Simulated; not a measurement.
# GaNCl+ (triplet): inputs that go wrong

2 inputs are run for GaNCl+ (triplet) as typed; the log has to tell whether the result can be used and what must change.

Computed with an electronic-structure code, Gaussian basis. Level: the settings change from run to run.

34 further runs of the same task are left out: 10 for a known fault of the program, 14 that didn't finish, 10 set aside as unsound or not needed. Runs told in other sessions of the task aren't counted.

## 1. What is computed

The geometry is a PBE0/def2-TZVP stationary point (not a proven minimum) of the parent state, kept for this charge and spin. No spin-orbit coupling is included. The filled d shell of Ga may be among the frozen orbitals whatever the setting's name suggests.

3 atoms, charge 1, spin multiplicity 3.

Atoms are counted from 1 here; the program's logs count them from 0.

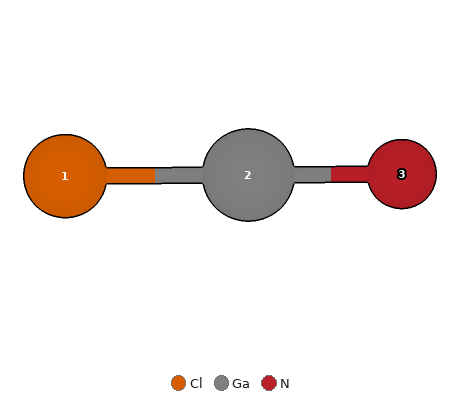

The structure; chlorine orange, gallium grey, nitrogen red; atoms are numbered from 1 in the order of the file.

Geometry (Å):

```tsv
atom	x (Å)	y (Å)	z (Å)
Cl1	0.00000	0.00000	1.98740
Ga2	0.00000	0.00000	-0.11430
N3	0.00000	0.00000	-1.87310
```

## 2. Try 1

File in.yaml:

```yaml
crystal:
  periodic: [false, false, false]
  atoms:
    - {symbol: Cl, position_ang: [0.000000, 0.000000, 1.987400]}
    - {symbol: Ga, position_ang: [0.000000, 0.000000, -0.114300]}
    - {symbol: N, position_ang: [0.000000, 0.000000, -1.873100]}
basis:
  gaussian: {orbitals: cc-pVDZ}
total_charge: 1
magnetization: {spin_polarized: false, initial_magnetization: 3}
correlation: {method: sc_nevpt2, electrons: outside_noble_gas, active_space: {window: {electrons: 4, orbitals: 8}}}
```

Launch:

```sh
$ dft run in.yaml --threads 1 --pin off --events-out ev --progress --plain --max-ram 2393MiB
```

Log:

```text
Error: a molecule whose nuclei and cores have a total charge of 55 cannot have a net charge of 1 together with 3 unpaired electrons
```

It took 0.03 s on 1 thread of Arm Neoverse V1, shared host.

What is wrong: The run was refused. The number of unpaired electrons doesn't fit the electron count. Fix: make charge and initial_magnetization agree.

## 3. Try 2

File in.yaml:

```yaml
crystal:
  periodic: [false, false, false]
  atoms:
    - {symbol: Cl, position_ang: [0.000000, 0.000000, 1.987400]}
    - {symbol: Ga, position_ang: [0.000000, 0.000000, -0.114300]}
    - {symbol: N, position_ang: [0.000000, 0.000000, -1.873100]}
basis:
  gaussian: {orbitals: cc-pVDZ}
total_charge: 1
magnetization: {spin_polarized: false, initial_magnetization: 2}
correlation: {method: fic_mrcisd_q, electrons: outside_noble_gas, active_space: {window: {electrons: 4, orbitals: 4}, states: [{multiplicity: 3, irrep: Sigma, weights: [1]}]}}
```

Launched as before.

Log:

```text
Functional definition: HF
  name "HF"
  cite "Fock, Z. Phys. 61, 126 (1930) doi:10.1007/BF01340294"
  parent pbe
  exchange = exact_x
  correlation = 0
1133 factors; integrals over basis functions are off by at most 2.6e-7 eV
mean field evaluation 1: about -66308.1464 eV, gradient 2.4e1 eV
mean field evaluation 2: about -66308.1566 eV, gradient 2.4e1 eV
mean field evaluation 4: about -66310.0610 eV, gradient 1.8e0 eV
mean field evaluation 8: about -66310.0774 eV, gradient 5.4e-4 eV
mean field evaluation 16: about -66308.2424 eV, gradient 5.1e-4 eV
mean field evaluation 32: about -66308.2424 eV, gradient 1.9e-6 eV
mean field -66310.07742893 eV, -2436.8503989283 hartree, gradient 2.2e-6 eV, S^2 2.000000; 3 other end points of the search recorded, 0 dependent functions left out
reference -66310.07742893 eV, -2436.8503989283 hartree; 28, 26 occupied and 31, 33 virtual orbitals, 1133 factors
Error: the irrep Sigma is not accepted for these orbitals, which take A1, B1, B2, A2, or 1 to 4
```

Run time: 3 s. Hardware: 1 thread of Arm Neoverse V1, shared host.

Diagnosis: The run stopped with an error. The symmetry label isn't among those of the (sub)group in which the program labels its orbitals. Fix: name an irrep that the log lists.

## 4. How the runs ended

```tsv
try	level	ended	cause	time
1	NEVPT2(4,8)/cc-pVDZ	refused	the number of unpaired electrons doesn't fit the electron count	0.03 s
2	MRCISD+Q(4,4)/cc-pVDZ	stopped by an error	the symmetry label isn't among those of the (sub)group in which the program labels its orbitals	3 s
```

1 refused, 1 stopped by an error.
